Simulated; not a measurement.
# Which axis? Three views of BiBrO

BiBrO, tetragonal, space group P4/nmm (No. 129), a = 3.906 Å and c = 8.333 Å. This is the relaxed structure, by PBEsol.

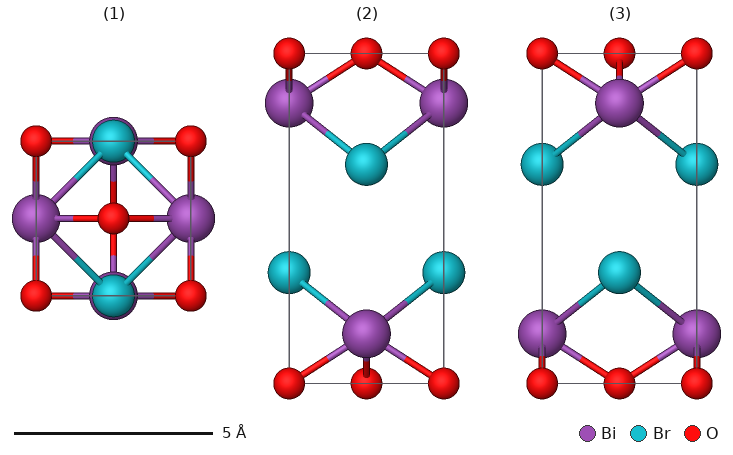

## Exercises

1. Which panel looks down c?

## Answers

1. Panel (1). Down c the outline of a tetragonal cell is a square, 3.91 Å on a side. The other two show rectangles of 3.91 by 8.33 Å.

Atoms that lie behind one another merge in such a view: the 18 balls drawn show at 12 places down a, 12 places down b and 9 places down c.

Run time: 36 s on 1 thread of Arm Neoverse V1, shared host (cell relaxation, PBEsol, BiBrO, 6 atoms, k-mesh 7×7×3, cutoff 420 eV).
